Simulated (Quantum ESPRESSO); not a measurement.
**SiO2 (Stishovite): functionals and potentials for phonons**

Aim: how far do the phonons of SiO2 (Stishovite) hang on the functional and the potentials?

Method: DFT LDA, scalar-relativistic, plane waves, PseudoDojo norm-conserving pseudopotentials, in Quantum ESPRESSO 7.5.

## 1. The starting structure

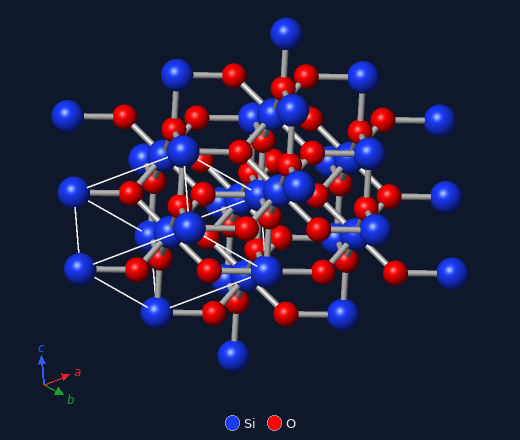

The cell as given, from a free direction (silicon blue, oxygen red). 2×2×2 cells are drawn. Some periodic images of atoms are drawn too.

## 2. A first look

A cheap run with smearing and empty bands tells whether the crystal has a gap, which decides between fixed occupations and smearing later on.

Input file probe.in:

```
&control
   calculation = 'scf'
   prefix = 'x'
   outdir = './tmp'
   pseudo_dir = './pseudo'
   tprnfor = .true.
   tstress = .true.
   verbosity = 'high'
/
&system
   ibrav = 6
   celldm(1) = 7.89395294
   celldm(3) = 0.63801977
   nat = 6
   ntyp = 2
   ecutwfc = 84.0
   occupations = 'smearing'
   smearing = 'gaussian'
   degauss = 0.01
/
&electrons
   conv_thr = 1.0d-07
   mixing_beta = 0.7
   electron_maxstep = 100
/
ATOMIC_SPECIES
 Si     28.0850  Si.upf
 O      15.9990  O.upf
ATOMIC_POSITIONS crystal
 Si     0.000000000   0.000000000   0.000000000
 Si     0.500000000   0.500000000   0.500000000
 O      0.305900000   0.305900000   0.000000000
 O      0.194100000   0.805900000   0.500000000
 O      0.694100000   0.694100000   0.000000000
 O      0.805900000   0.194100000   0.500000000
K_POINTS automatic
 4 4 6 0 0 0
```

Started as:

```sh
$ OMP_NUM_THREADS=1 mpirun -n 8 pw.x -nk 8 -in probe.in > probe.out
```

Log:

```text
[banners, grids, parts of the stress and lines that vanish by symmetry left out]
Program PWSCF v.7.5
     bravais-lattice index     =            6
     lattice parameter (alat)  =       7.8940  a.u.
[...]
kinetic-energy cutoff     =      84.0000  Ry
     charge density cutoff     =     336.0000  Ry
     scf convergence threshold =      1.0E-07
[...]
Exchange-correlation= SLA  PW   NOGX NOGC
                           (   1   4   0   0   0   0   0)
[...]
16 Sym. Ops., with inversion, found ( 8 have fractional translation)
[...]
(     0          1          0      )
                  (     0          0          1      )
[...]
(  0.0000000  1.0000000  0.0000000 )
                  (  0.0000000  0.0000000  1.0000000 )
[...]
(     0         -1          0      )
[...]
number of k points=    24  Gaussian smearing, width (Ry)=  0.0100
[...]
End of self-consistent calculation
[...]
the Fermi energy is    14.8143 ev
!    total energy              =    -149.74754848 Ry
[...]
convergence has been achieved in   8 iterations
[...]
atom    1 type  1   force =     0.00000000    0.00000000    0.00000000
     atom    2 type  1   force =     0.00000000    0.00000000    0.00000000
     atom    3 type  2   force =     0.00259016    0.00259016    0.00000000
     atom    4 type  2   force =    -0.00259016    0.00259016    0.00000000
     atom    5 type  2   force =    -0.00259016   -0.00259016   -0.00000000
     atom    6 type  2   force =     0.00259016   -0.00259016   -0.00000000
[...]
Total force =     0.007326     Total SCF correction =     0.000046
[...]
total   stress  (Ry/bohr**3)                   (kbar)     P=      -58.59
[...]
XML data file, charge density, pseudopotentials, collected wavefunctions

   JOB DONE.
```

Run time: 3.8 s. Hardware: 8 MPI ranks of Arm Neoverse V2, shared host.

Read from the output:

```yaml
volume_per_atom: 7.751 Å³
pressure: -5.860 GPa
gap_on_the_k_mesh: 5.666 eV
```

A gap of 5.7 eV opens on this mesh, so the crystal is taken as an insulator; the start stands at -5.9 GPa.

## 3. Relaxation

The relaxation runs at a cutoff a fifth above that of the response, since stress converges more slowly with the basis than frequencies do. Forces and stress are brought to rest with tight thresholds.

Input file relax.in:

```
&control
   calculation = 'vc-relax'
   prefix = 'x'
   outdir = './tmp'
   pseudo_dir = './pseudo'
   tprnfor = .true.
   tstress = .true.
   forc_conv_thr = 2.0d-05
   etot_conv_thr = 1.0d-07
   nstep = 40
/
&system
   ibrav = 6
   celldm(1) = 7.89395294
   celldm(3) = 0.63801977
   nat = 6
   ntyp = 2
   ecutwfc = 101
   occupations = 'fixed'
   nbnd = 18
/
&electrons
   conv_thr = 1.0d-11
   mixing_beta = 0.7
   electron_maxstep = 100
/
&ions
/
&cell
   press_conv_thr = 0.2
/
ATOMIC_SPECIES
 Si     28.0850  Si.upf
 O      15.9990  O.upf
ATOMIC_POSITIONS crystal
 Si     0.000000000   0.000000000   0.000000000
 Si     0.500000000   0.500000000   0.500000000
 O      0.305900000   0.305900000   0.000000000
 O      0.194100000   0.805900000   0.500000000
 O      0.694100000   0.694100000   0.000000000
 O      0.805900000   0.194100000   0.500000000
K_POINTS automatic
 6 6 8 0 0 0
```

Started as:

```sh
$ OMP_NUM_THREADS=1 mpirun -n 8 pw.x -nk 8 -in relax.in > relax.out
```

Log:

```text
[banners, grids, parts of the stress and lines that vanish by symmetry left out]
[banner, memory and clock lines left out]
Program PWSCF v.7.5

[...]
kinetic-energy cutoff     =     101.0000  Ry
     charge density cutoff     =     404.0000  Ry
     scf convergence threshold =      1.0E-11
[...]
energy convergence thresh.=      1.0E-07
     force convergence thresh. =      2.0E-05
     press convergence thresh. =      2.0E-01
     Exchange-correlation= SLA  PW   NOGX NOGC
                           (   1   4   0   0   0   0   0)
[...]
16 Sym. Ops., with inversion, found ( 8 have fractional translation)
[...]
number of k points=    50
[...]
End of self-consistent calculation
[...]
highest occupied, lowest unoccupied level (ev):    10.2919   15.9580
!    total energy              =    -149.74764888 Ry
[...]
convergence has been achieved in  11 iterations
[...]
atom    1 type  1   force =     0.00000000    0.00000000    0.00000000
     atom    2 type  1   force =     0.00000000    0.00000000    0.00000000
     atom    3 type  2   force =     0.00258933    0.00258933   -0.00000000
     atom    4 type  2   force =    -0.00258933    0.00258933   -0.00000000
     atom    5 type  2   force =    -0.00258933   -0.00258933    0.00000000
     atom    6 type  2   force =     0.00258933   -0.00258933   -0.00000000
     Total force =     0.007324     Total SCF correction =     0.000001
[...]
total   stress  (Ry/bohr**3)                   (kbar)     P=      -58.20
[...]
number of bfgs steps    =   0
[...]
CELL_PARAMETERS (alat=  7.89395294)
[...]
ATOMIC_POSITIONS (crystal)
Si               0.0000000000        0.0000000000        0.0000000000
Si               0.5000000000        0.5000000000        0.5000000000
O                0.3062280149        0.3062280149       -0.0000000000
O                0.1937719851        0.8062280149        0.5000000000
[...]
New effective cutoffs (rho, wfc):  412.09  103.08
[...]
End of self-consistent calculation
[...]
highest occupied, lowest unoccupied level (ev):    10.7701   16.9933
!    total energy              =    -149.74822434 Ry
[...]
convergence has been achieved in   8 iterations
[...]
atom    1 type  1   force =     0.00000000    0.00000000   -0.00000000
     atom    2 type  1   force =     0.00000000    0.00000000   -0.00000000
     atom    3 type  2   force =    -0.00486094   -0.00486094   -0.00000000
     atom    4 type  2   force =     0.00486094   -0.00486094    0.00000000
     atom    5 type  2   force =     0.00486094    0.00486094   -0.00000000
     atom    6 type  2   force =    -0.00486094    0.00486094    0.00000000
     Total force =     0.013749     Total SCF correction =     0.000000
[...]
total   stress  (Ry/bohr**3)                   (kbar)     P=       42.12
[...]
number of bfgs steps    =   1
[...]
CELL_PARAMETERS (alat=  7.89395294)
[...]
ATOMIC_POSITIONS (crystal)
[...]
New effective cutoffs (rho, wfc):  409.23  102.40
[...]
End of self-consistent calculation
[...]
highest occupied, lowest unoccupied level (ev):    10.5857   16.5692
!    total energy              =    -149.74881484 Ry
[...]
convergence has been achieved in   7 iterations
[...]
atom    1 type  1   force =     0.00000000    0.00000000    0.00000000
     atom    2 type  1   force =     0.00000000    0.00000000    0.00000000
[...]
number of bfgs steps    =   2
[...]
CELL_PARAMETERS (alat=  7.89395294)
[...]
ATOMIC_POSITIONS (crystal)
[...]
New effective cutoffs (rho, wfc):  409.52  102.49
[...]
End of self-consistent calculation
[...]
highest occupied, lowest unoccupied level (ev):    10.5977   16.5833
!    total energy              =    -149.74882514 Ry
[...]
convergence has been achieved in   6 iterations
[...]
Total force =     0.001387     Total SCF correction =     0.000002
[...]
total   stress  (Ry/bohr**3)                   (kbar)     P=       -0.58
[...]
number of bfgs steps    =   3
[...]
CELL_PARAMETERS (alat=  7.89395294)
[...]
ATOMIC_POSITIONS (crystal)
[...]
New effective cutoffs (rho, wfc):  409.81  102.56
[...]
End of self-consistent calculation
[...]
highest occupied, lowest unoccupied level (ev):    10.6077   16.5946
!    total energy              =    -149.74882798 Ry
[...]
convergence has been achieved in   6 iterations
[...]
Total force =     0.000005     Total SCF correction =     0.000002
[...]
total   stress  (Ry/bohr**3)                   (kbar)     P=        0.02
[...]
number of bfgs steps    =   4
[...]
small trust_radius: resetting bfgs history
[...]
CELL_PARAMETERS (alat=  7.89395294)
[...]
ATOMIC_POSITIONS (crystal)
[...]
New effective cutoffs (rho, wfc):  409.80  102.56
[...]
End of self-consistent calculation
[...]
highest occupied, lowest unoccupied level (ev):    10.6075   16.5943
!    total energy              =    -149.74882798 Ry
[...]
convergence has been achieved in   4 iterations
[...]
atom    5 type  2   force =    -0.00000243   -0.00000243   -0.00000000
     atom    6 type  2   force =     0.00000243   -0.00000243    0.00000000
     Total force =     0.000007     Total SCF correction =     0.000000
[...]
total   stress  (Ry/bohr**3)                   (kbar)     P=       -0.01
[...]
bfgs converged in   6 scf cycles and   5 bfgs steps
[...]
End of BFGS Geometry Optimization
     Final enthalpy           =    -149.7488279837 Ry
     File ./tmp/x.bfgs deleted, as requested
[...]
CELL_PARAMETERS (alat=  7.89395294)
[...]
ATOMIC_POSITIONS (crystal)
[...]
O                0.6943771750        0.6943771750        0.0000000000
O                0.8056228250        0.1943771750        0.5000000000
[...]
Final scf calculation at the relaxed structure.
[...]
kinetic-energy cutoff     =     101.0000  Ry
     charge density cutoff     =     404.0000  Ry
     scf convergence threshold =      1.0E-13
[...]
press convergence thresh. =      2.0E-01
     Exchange-correlation= SLA  PW   NOGX NOGC
                           (   1   4   0   0   0   0   0)
[...]
16 Sym. Ops., with inversion, found ( 8 have fractional translation)
[...]
number of k points=    50
[...]
c_bands:  1 eigenvalues not converged
[...]
End of self-consistent calculation
[...]
highest occupied, lowest unoccupied level (ev):    10.6075   16.5943
!    total energy              =    -149.74882465 Ry
[...]
convergence has been achieved in  13 iterations
[...]
atom    1 type  1   force =     0.00000000    0.00000000    0.00000000
     atom    2 type  1   force =     0.00000000    0.00000000    0.00000000
     atom    3 type  2   force =     0.00000217    0.00000217   -0.00000000
     atom    4 type  2   force =    -0.00000217    0.00000217   -0.00000000
     atom    5 type  2   force =    -0.00000217   -0.00000217    0.00000000
     atom    6 type  2   force =     0.00000217   -0.00000217   -0.00000000
     Total force =     0.000006     Total SCF correction =     0.000000
[...]
total   stress  (Ry/bohr**3)                   (kbar)     P=       -0.01
[...]
XML data file, charge density, pseudopotentials, collected wavefunctions
```

Wall time 70 s (8 MPI ranks).

Relaxation path:

| step | energy less that of the first step (eV) | largest force (eV/Å) | pressure (GPa) | volume (Å³) |
| --- | --- | --- | --- | --- |
| 1 | 0.0000 | 0.0942 | -5.82 | 46.51 |
| 2 | -0.0078 | 0.1767 | 4.21 | 45.14 |
| 3 | -0.0159 | 0.0363 | -0.14 | 45.68 |
| 4 | -0.0160 | 0.0178 | -0.06 | 45.65 |
| 5 | -0.0160 | 0.0001 | 0.00 | 45.63 |
| 6 | -0.0160 | 0.0001 | 0.00 | 45.63 |
| 7 | -0.0160 | 0.0001 | 0.00 | 45.63 |

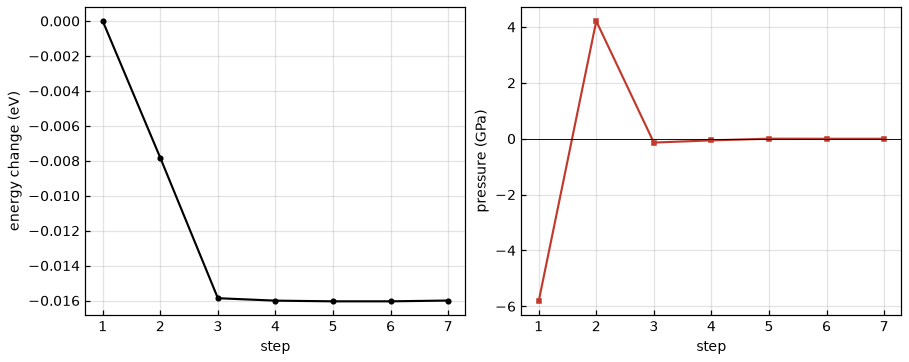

Energy and pressure along the relaxation.

| conventional cell, symmetrised | before | after | change |
| --- | --- | --- | --- |
| a (Å) | 4.177 | 4.145 | -0.8 % |
| b (Å) | 4.177 | 4.145 | -0.8 % |
| c (Å) | 2.665 | 2.656 | -0.4 % |
| volume (Å³/atom) | 7.75 | 7.61 | -1.9 % |

The relaxed structure:

```cif
data_structure
_symmetry_space_group_name_H-M 'P 1'
_symmetry_Int_Tables_number 1
_cell_length_a 4.1454
_cell_length_b 4.1454
_cell_length_c 2.6555
_cell_angle_alpha 90.000
_cell_angle_beta 90.000
_cell_angle_gamma 90.000
_cell_volume 45.63
loop_
_atom_site_label
_atom_site_type_symbol
_atom_site_fract_x
_atom_site_fract_y
_atom_site_fract_z
_atom_site_occupancy
Si1 Si 0.00000 0.00000 0.00000 1
Si2 Si 0.50000 0.50000 0.50000 1
O3 O 0.30562 0.30562 0.00000 1
O4 O 0.19438 0.80562 0.50000 1
O5 O 0.69438 0.69438 0.00000 1
O6 O 0.80562 0.19438 0.50000 1
```

The last row of the table of steps is pw.x's closing run on a basis chosen anew for the final cell, so its energy can jump.

Read from the output:

| Item | Value |
| --- | --- |
| volume per atom | 7.605 Å³ |
| pressure | -3.33e-4 GPa |
| gap on the k-mesh | 5.987 eV |

The volume changes by -1.9 % from the cell with which this run began.

## 4. Ground state

Perturbation theory inherits every error of the wavefunctions, so the threshold is set near the limit of the arithmetic. With a gap, occupations are fixed, which also allows the response to an electric field.

Input file scf.in:

```
&control
   calculation = 'scf'
   prefix = 'x'
   outdir = './tmp'
   pseudo_dir = './pseudo'
   tprnfor = .true.
   tstress = .true.
/
&system
   ibrav = 6
   celldm(1) = 7.83359242
   celldm(3) = 0.6406005
   nat = 6
   ntyp = 2
   ecutwfc = 84.0
   occupations = 'fixed'
   nbnd = 18
/
&electrons
   conv_thr = 1.0d-12
   mixing_beta = 0.7
   electron_maxstep = 100
/
ATOMIC_SPECIES
 Si     28.0850  Si.upf
 O      15.9990  O.upf
ATOMIC_POSITIONS crystal
 Si     0.000000000   0.000000000   0.000000000
 Si     0.500000000   0.500000000   0.500000000
 O      0.305622825   0.305622825   0.000000000
 O      0.194377175   0.805622825   0.500000000
 O      0.694377175   0.694377175   0.000000000
 O      0.805622825   0.194377175   0.500000000
K_POINTS automatic
 8 8 8 0 0 0
```

Started as:

```sh
$ OMP_NUM_THREADS=1 mpirun -n 8 pw.x -nk 8 -in scf.in > scf.out
```

Log:

```text
[banners, grids, parts of the stress and lines that vanish by symmetry left out]
[banner, memory and clock lines left out]
Program PWSCF v.7.5

[...]
kinetic-energy cutoff     =      84.0000  Ry
     charge density cutoff     =     336.0000  Ry
     scf convergence threshold =      1.0E-12
[...]
Exchange-correlation= SLA  PW   NOGX NOGC
                           (   1   4   0   0   0   0   0)
[...]
16 Sym. Ops., with inversion, found ( 8 have fractional translation)
[...]
number of k points=    75
[...]
End of self-consistent calculation
[...]
highest occupied, lowest unoccupied level (ev):    10.6074   16.5943
!    total energy              =    -149.74875749 Ry
[...]
convergence has been achieved in  13 iterations
[...]
atom    1 type  1   force =     0.00000000    0.00000000    0.00000000
     atom    2 type  1   force =     0.00000000    0.00000000    0.00000000
     atom    3 type  2   force =    -0.00000043   -0.00000043   -0.00000000
     atom    4 type  2   force =     0.00000043   -0.00000043   -0.00000000
     atom    5 type  2   force =     0.00000043    0.00000043    0.00000000
     atom    6 type  2   force =    -0.00000043    0.00000043    0.00000000
     Total force =     0.000001     Total SCF correction =     0.000000
[...]
total   stress  (Ry/bohr**3)                   (kbar)     P=       -0.56
[...]
XML data file, charge density, pseudopotentials, collected wavefunctions
```

It took 14 s on 8 MPI ranks; 1.8 min of CPU time.

This step gave:

| Quantity | Value |
| --- | --- |
| pressure | -0.05567 GPa |

The cell stands at -0.056 GPa, close enough for phonons.

[end of part 1 of 5]

[Host names and launcher messages were left out of these logs when they were recorded.]

[Logs are printed without paths, hosts, clocks, repeated set-up lines and the standing remarks that a program may print on its own settings, such as how far it seeks lower states.]

[Hosts, paths, dates, database ids (printed as entryN), source tags and the programs' standing remarks are cut or masked in the printed files.]
